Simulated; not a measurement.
# Infrared and Raman spectrum of CSO from first principles

CSO, trigonal, space group R3m (No. 160), with a = 6.501 Å and c = 5.971 Å. The modes were computed with PBEsol by linear response, at the computed lattice constants. Each line is drawn with a width of 12 cm⁻¹, chosen for the plot; the lines are those of transverse modes, and the longitudinal ones of polar modes lie higher.

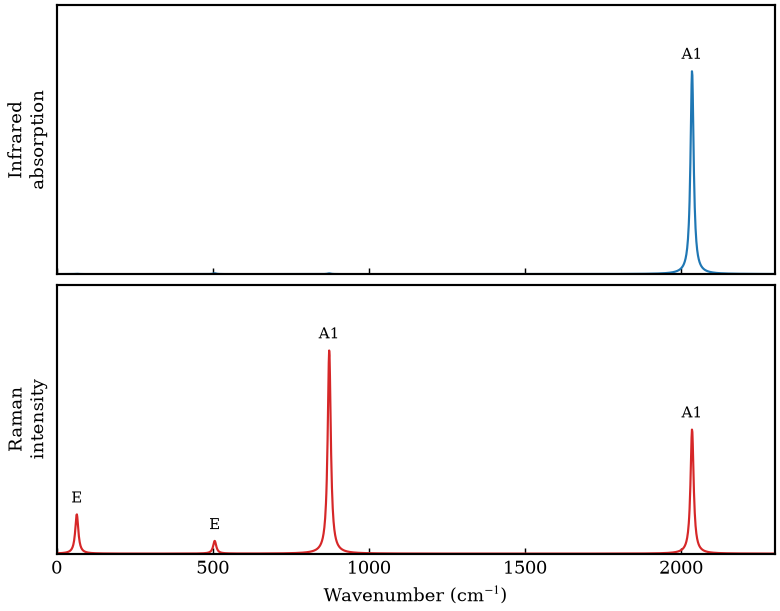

Of the 9 modes at the zone centre three are acoustic. The other 6 lie at four frequencies. Only the A1 mode at 2035.3 cm⁻¹ shows in the infrared spectrum. The strongest Raman line is the A1 one at 873.3 cm⁻¹. The crystal lacks a centre of inversion, which lets a mode appear in both spectra: 2035 cm⁻¹. Away from the zone centre this structure has imaginary frequencies with PBEsol, so it isn't stable at this level.

| frequency (cm⁻¹) | modes | symmetry | infrared (strongest = 100) | Raman (strongest = 100) |
| --- | --- | --- | --- | --- |
| 64.8 | 2 | E | 0.2 | 19 |
| 506.5 | 2 | E | 0.4 | 6.3 |
| 873.3 | 1 | A1 | 0.4 | 100 |
| 2035.3 | 1 | A1 | 100 | 61 |

The structure is taken as given: this run doesn't tell whether it is the form that the compound takes at room conditions.

The run (DFPT phonons and Raman tensors, PBEsol, CSO, 3 atoms, k-mesh 6×6×6, cutoff 1142.9 eV) took 2.2 min on 4 threads of Arm Neoverse V2, shared host.
